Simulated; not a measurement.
# Run report: C2H5ClO2, single-point calculation

The run: single-point calculation of C2H5ClO2, SMILES CC(O)(O)Cl. Method and program: RKS r2SCAN-rvv10/6-31++G**.

The geometry comes from this level: PBE0-D4/def2-TZVP.

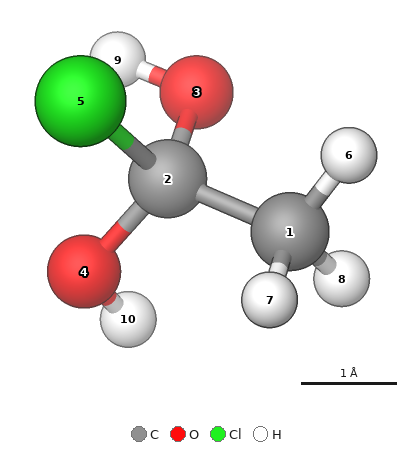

**Figure 1.** The structure as given in the input (ball-and-stick view, seen at a tilt; atoms are numbered from 1 in the order of the input).

## Input file
```yaml
crystal:
  periodic: [false, false, false]
  atoms:
    - {symbol: C, position_ang: [-0.938885, 0.541063, -0.272006]}
    - {symbol: C, position_ang: [0.408755, 0.004630, 0.138553]}
    - {symbol: O, position_ang: [0.243321, -0.772968, 1.259609]}
    - {symbol: O, position_ang: [1.065886, -0.682950, -0.874995]}
    - {symbol: Cl, position_ang: [1.518985, 1.392874, 0.504866]}
    - {symbol: H, position_ang: [-1.377423, 1.120006, 0.538900]}
    - {symbol: H, position_ang: [-0.831867, 1.167736, -1.155092]}
    - {symbol: H, position_ang: [-1.600236, -0.300110, -0.497356]}
    - {symbol: H, position_ang: [1.109066, -1.118097, 1.507996]}
    - {symbol: H, position_ang: [0.485396, -1.403285, -1.147574]}
basis:
  gaussian: {orbitals: "6-31++G**", nuclear_model: gaussian}
hamiltonian: {xc: {name: r2SCAN}, dispersion: rvv10}
scf: {lower_state_search: full}
```

Run as:
```bash
dft run in.yaml --threads 4 --pin off --events-out ev --progress --plain --max-ram 10444MiB
```

## The program's output
```
Functional definition: r2SCAN+rVV10
  name "r2SCAN+rVV10"
  cite "Furness, Kaplan, Ning, Perdew & Sun, J. Phys. Chem. Lett. 11, 8208 (2020) doi:10.1021/acs.jpclett.0c02405"
  cite "Furness, Kaplan, Ning, Perdew & Sun, J. Phys. Chem. Lett. 11, 9248 (2020) doi:10.1021/acs.jpclett.0c03077"
  cite "Vydrov & Van Voorhis, J. Chem. Phys. 133, 244103 (2010) doi:10.1063/1.3521275"
  cite "Sabatini, Gorni & de Gironcoli, Phys. Rev. B 87, 041108(R) (2013) doi:10.1103/PhysRevB.87.041108"
  cite "Ning et al., Phys. Rev. B 106, 075422 (2022) doi:10.1103/PhysRevB.106.075422"
  parent "r2scan"
  parameter k0 = 0.174
  parameter k1 = 0.065
  parameter a1 = 4.9479
  exchange = r2scan_x(k0 = k0, k1 = k1, a1 = a1)
  correlation = r2scan_c + rvv10(11.95, 0.0093)
1252 factors; their error is unknown
mean field evaluation 1: about -18754.6819 eV, gradient 7.6e1 eV
mean field evaluation 2: about -18737.0652 eV, gradient 1.2e2 eV
mean field evaluation 4: about -18766.2489 eV, gradient 5.9e0 eV
mean field evaluation 8: about -18766.3338 eV, gradient 1.8e-1 eV
mean field evaluation 16: about -18766.2715 eV, gradient 3.1e-4 eV
mean field -18766.27148860 eV, -689.6477569702 hartree, gradient 5.3e-5 eV, S^2 0.000000; 0 other end points of the search recorded, 0 dependent functions left out
reference -18766.27151654 eV, -689.6477579973 hartree; 25, 25 occupied and 104, 104 virtual orbitals, 1252 factors
Total energy: -18766.27151654 eV, -689.6477579973 hartree
```

## Summary

- outcome: converged
- total energy: −18766.2715 eV
- SCF solution under orbital rotations: stable
- hardware: 4 threads of Arm Neoverse V2, 23 GiB of memory available, shared host
- wall time: 3.7 s (CPU time 13 s)
- peak memory: 0.2 GiB
